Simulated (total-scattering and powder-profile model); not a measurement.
# Peak widths in the powder pattern of Cu₃AsS₃: size and strain

Cu₃AsS₃, cubic, space group I4̄3m (No. 217), with a = 9.965 Å (computed by DFT). The lines were simulated for X-rays of 0.7293 Å with everything equal but the crystallites: large ones, ones of 30 nm and 20 nm, and ones with a microstrain of 0.2 %. The left panel shows the shape that the simulation gives one line, without its neighbours; the right one shows the widths of all lines.

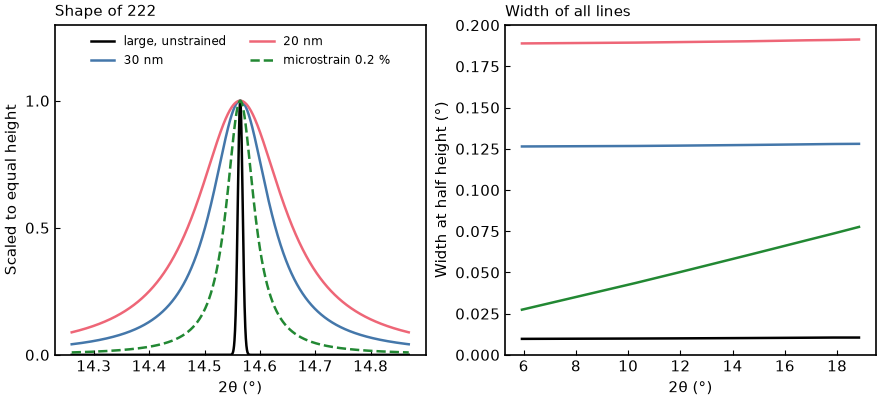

(222) at 14.6° is 0.010° wide for large, unstrained crystallites, which is the instrument's share, and 0.190° for crystallites of 20 nm. Scherrer's formula D = 0.9λ/(β cos θ), with the difference of 0.180° as β, gives 21 nm, close to the 20 nm put in. Microstrain, a spread of the lattice constants, broadens lines by 4ε tan θ and so acts most at high angles (0.027° to 0.078° wide over this range at 0.2 %), while the size broadens them by 1/cos θ, nearly evenly at low angles. That difference tells the two apart. The run says nothing on whether this crystal structure is the stable one.
